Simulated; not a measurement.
# Au_Mg in MgF₂: formation energy and charge states

Au on a Mg site (Au_Mg) in MgF₂ (P4₂/mnm), in a supercell of 72 atoms. The total energies were computed with PBEsol. Formation energies are given with chemical potentials of the pure elements. For Mg that is the Mg-rich limit. Other conditions shift all charge states alike, by an amount that depends on the compounds of Au too. Each straight piece belongs to one charge state, whose charge is the slope; dots mark the transition levels.

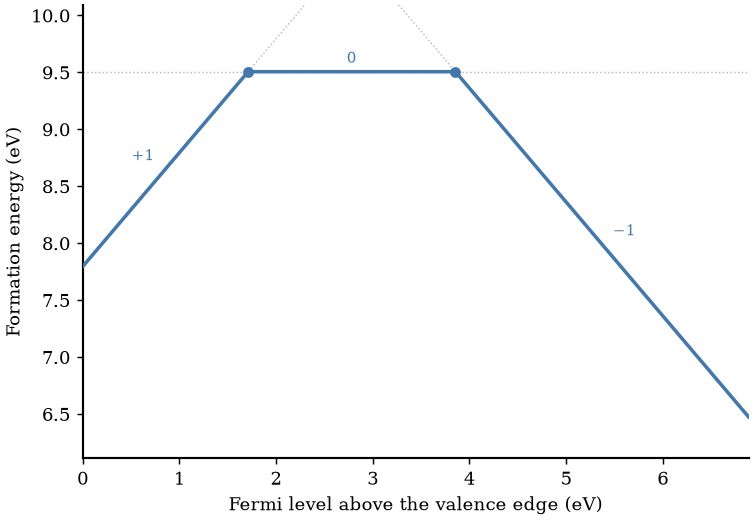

From the valence edge to the conduction edge the lowest charge state goes +1 → 0 → −1. The transition levels are ε(+1/0) = 1.71 eV and ε(0/−1) = 3.86 eV, counted from the valence edge.

Charge states from +1 to −1 were run. Charged states carry corrections for the periodic images and the potential's zero, of up to 0.69 eV. PBEsol gives a gap of 6.89 eV, probably less than the measured one, and it can misplace deep levels by an eV or more. The chemical potential of Au is that of the pure element; where a compound with the host's elements holds it more firmly, the true limit is lower, which raises all these energies alike and leaves the levels alone.

Measured cost of this study's runs, whether or not they are used above, all on 4 threads of Arm Neoverse V1, shared host:

| run | level | formula | atoms | charge | k-mesh | cutoff | runs | wall time |
| --- | --- | --- | --- | --- | --- | --- | --- | --- |
| relaxation of atoms | PBEsol | Mg23AuF48 | 72 | -1 | 1×1×1 | 420 eV | 1 | 2 min |
| relaxation of atoms | PBEsol, spin-polarised | Mg23AuF48 | 72 | 0 | 1×1×1 | 420 eV | 1 | 4.7 min |
| relaxation of atoms | PBEsol | Mg23AuF48 | 72 | +1 | 1×1×1 | 420 eV | 1 | 2.4 min |
| relaxation of atoms | PBEsol, spin-polarised | Mg23AuF48 | 72 | +1 | 1×1×1 | 420 eV | 1 | 2.2 min |
| relaxation of atoms | PBEsol | MgF2 | 18 | 0 | 2×2×1 | 420 eV | 1 | 2.1 s |
| SCF and bands | PBEsol | MgF2 | 6 | 0 | 6×6×9 | 420 eV | 2 | 3 s each |
| SCF, from a saved state | PBEsol | Mg23AuF48 | 72 | -1 | 2×2×2 | 420 eV | 1 | 85 s |
| SCF, from a saved state | PBEsol, spin-polarised | Mg23AuF48 | 72 | 0 | 2×2×2 | 420 eV | 3 | 2.1 to 3.6 min each |
| SCF and fields at the nuclei, from a saved state | PBEsol, spin-polarised | Mg23AuF48 | 72 | 0 | 2×2×2 | 420 eV | 1 | 3.1 min |
| SCF, from a saved state | PBEsol | Mg23AuF48 | 72 | +1 | 2×2×2 | 420 eV | 1 | 91 s |
| SCF and fields at the nuclei, from a saved state | PBEsol, spin-polarised | Mg23AuF48 | 72 | +1 | 2×2×2 | 420 eV | 1 | 90 s |
| SCF | PBEsol | MgF2 | 18 | 0 | 4×4×2 | 420 eV | 1 | 1.5 s |
| place-levels (post-processing) | PBEsol | Mg23AuF48 | 72 | 0 | – | – | 1 | 0.5 s |

Each time is that of one step. Some steps read the files of earlier runs, which need not all be listed here.
